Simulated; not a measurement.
# WS₂: the dielectric function

Tungstenite (WS₂), hexagonal, space group P6₃/mmc (No. 194); a = 3.180 Å and c = 12.500 Å. The run used PBE, for independent particles, on a mesh of 9 × 9 × 2 k-points, with Gaussian lines of 0.17 eV full width.

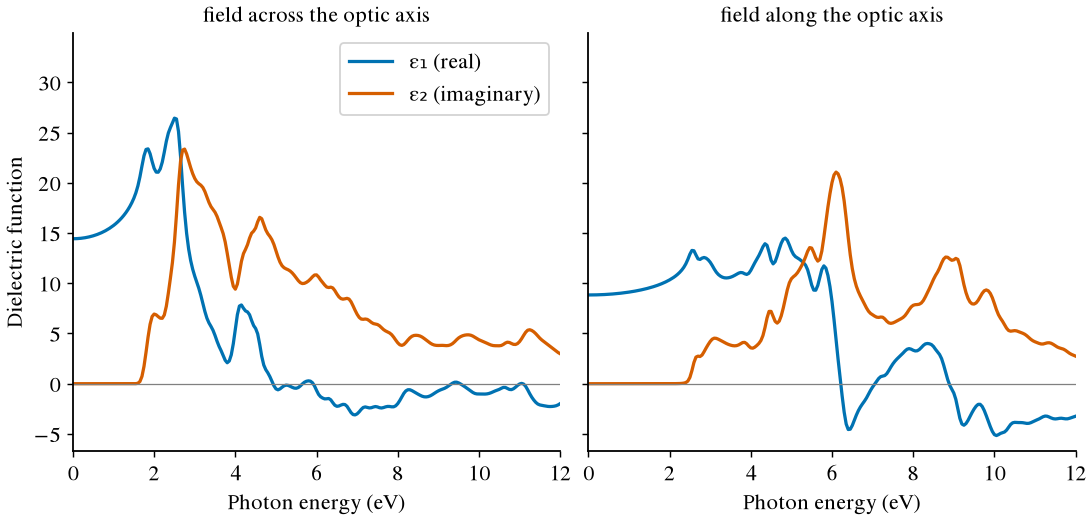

The curve of ε₁ starts from ε∞ = 14.43 with the field across the optic axis, which gives a refractive index of 3.80 for light well below the gap. ε₂ is largest at 2.8 eV, where it reaches 23.4, with further clear peaks at 4.6 and 11.2 eV. ε₁ first turns negative at 4.9 eV. With the field along the optic axis, ε₁ starts from 8.83 (an index of 2.97). ε₂ is largest at 6.1 eV, where it reaches 21.1, with further clear peaks at 5.5, 8.8 and 9.8 eV. ε₁ first turns negative at 6.2 eV. The smallest vertical gap on the mesh is 1.74 eV.

Small bumps, above all near the onset, can be left over from the k-mesh. Local fields are left out. The smallest gap of all, 1.19 eV on the mesh, is indirect; the weak absorption that sets in there needs phonons and is missing here. Two errors of the gap work against each other: PBE as a rule makes it too small, and leaving out spin–orbit coupling, which is sizeable for W, as a rule makes it too large.

Values given without a source come from calculations.

Run time: 71 s on 4 threads of Arm Neoverse V1, shared host (SCF and optical response, PBE, WS2, 6 atoms, k-mesh 8×8×2, cutoff 420 eV, dense mesh 9×9×2).
